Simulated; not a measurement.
# FeO: spin-wave dispersion

FeO, monoclinic, space group C2/m (No. 12), a = 5.365 Å, b = 3.049 Å, c = 5.275 Å and β = 92.5°. Magnons computed with LDA with a Hubbard term (U − J = 5.8 eV on Fe, a chosen value on which the result depends), from exchange couplings between the atomic moments.

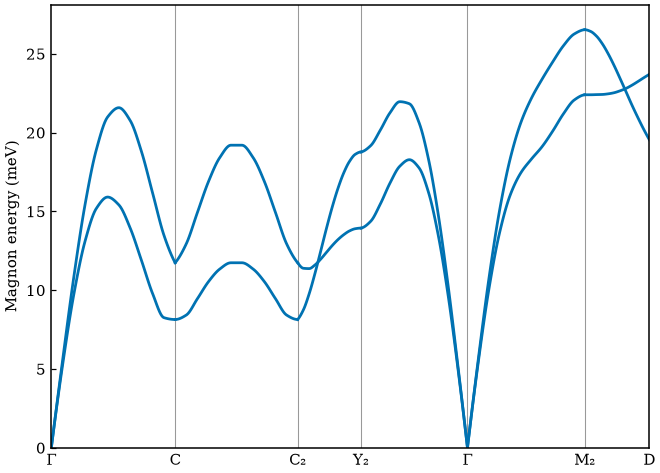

The order computed is antiferromagnetic, with moments of 3.46 μB on Fe. It is the lowest of the few orders that were tried for this material, which needn't be the order found in nature. Two branches, one for each magnetic atom of the cell, reach up to 26.5 meV, at M₂. From Γ towards C the energy starts out roughly in proportion to the wavevector, as it should in an antiferromagnet. The calculation knows no magnetic anisotropy, which would open a small gap at Γ.

Whether FeO takes this structure at room conditions isn't tested here.

Measured cost: 3.6 min on 2 threads of Arm Neoverse V2, shared host (SCF, exchange couplings and bands, from a saved state, LDA+U, spin-polarised, FeO, 4 atoms, k-mesh 8×8×4, cutoff 420 eV). The earlier runs whose files it reads are not counted.
